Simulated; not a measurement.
## MgCo3C (Pm-3m): vibrational entropy S against temperature, fitted and tested on a withheld row

System: MgCo3C (Pm-3m), 1 Mg, 3 Co and 1 C in the cell. Cell as run: a = 3.728, b = 3.728, c = 3.728 Å, angles 90.0, 90.0, 90.0°, 5 atoms. From the study “MgCo3C (Pm-3m): from the cell to its phonons”.

Method: DFT PBEsol, scalar-relativistic, plane waves, PAW; PAW set soft_1. Settings shared by all rows: cutoff 420 eV, 12×12×12 k-mesh, 2×2×2 q-mesh, Gaussian occupations, smearing width 0.15 eV, collinear spin, PAW set soft 1, starting moments 0 0.38 0.38 0.38 0 μB. The run is spin-polarised, with a total moment of 0.98 μB a cell (absolute 1.25). The q mesh stands for a supercell only 7.5 Å across, so branches between the solved wavevectors are rough. These are harmonic frequencies at zero temperature: anharmonic shifts, linewidths and thermal expansion are left out.

Harmonic thermodynamic functions per atom, from the density of states. Interpolated from a 2×2×2 q mesh, rough between the solved points.

The table, with one value held back:

```csv
temperature (K),vibrational entropy S (J/mol-atom/K)
0,0.00
50,0.74
100,4.62
200,13.78
300,21.32
400,27.38
500,32.38
600,36.60
700,?
800,43.44
900,46.29
1000,48.85
```

Q: Fit the rows given and predict the vibrational entropy S at temperature = 700 K.

**Law.** At high temperature the harmonic entropy is S = 3R [ln(T/θ₀) + 1] + b/T², with kθ₀ the geometric mean of ħω, so S − 3R ln T is a straight line in 1/T² (3R = 24.943 J/(mol K), T in K). Only rows from 300 K up are used. In symbols, S − 3R ln T = c0 + c1 (10⁴/T²), with vibrational entropy S in J/mol-atom/K.

**Fit.** Least squares on 7 rows: the means are 0.0399084 for 10⁴/T² and -122.678 for S − 3R ln T; the sums about the means are Sxx = 0.00797109 and Sxy = 0.197836. So c1 = Sxy/Sxx = 24.8192 and c0 = -122.678 − c1 × 0.0399084 = -123.669.

```csv
temperature (K),10⁴/T²,S − 3R ln T,computed,fit,computed − fit
300,0.11111,-120.9517,21.32,21.360,-0.040
400,0.0625,-122.0675,27.38,27.330,0.050
500,0.04,-122.6335,32.38,32.337,0.043
600,0.027778,-122.9612,36.60,36.582,0.018
800,0.015625,-123.2969,43.44,43.456,-0.016
900,0.012346,-123.3849,46.29,46.312,-0.022
1000,0.01,-123.4529,48.85,48.882,-0.032
```

The intercept is 3R (1 − ln θ₀), so θ₀ = exp(1 − c0/3R) = 387 K, or 269 cm⁻¹.

**Prediction.** At temperature = 700 K, 10⁴/T² = 0.020408, the fit gives S − 3R ln T = -123.1625, so the law predicts 40.244 J/mol-atom/K. The computed value is 40.25 J/mol-atom/K, within one unit of its last digit of the prediction. The row lies between fitted rows, so this is an interpolation.

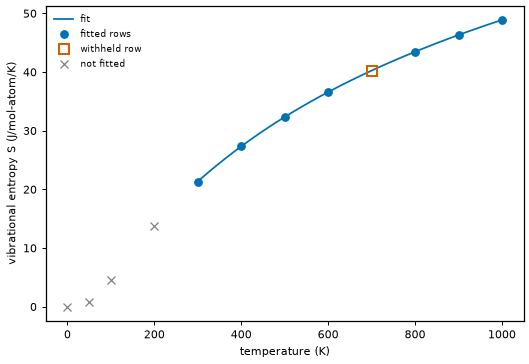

The rows, the fitted law and the withheld row.

Cost of the run (DFPT phonons, PBEsol, spin-polarised, MgCo3C, 5 atoms, k-mesh 12×12×12, cutoff 420 eV, q-mesh 2×2×2): 14 min of wall time on 4 threads of Arm Neoverse V2, shared host.

[Logs are printed without paths, hosts, clocks, repeated set-up lines and the standing remarks that a program may print on its own settings, such as how far it seeks lower states.]

[Hosts, paths, dates, database ids (printed as entryN), source tags and the programs' standing remarks are cut or masked in the printed files.]
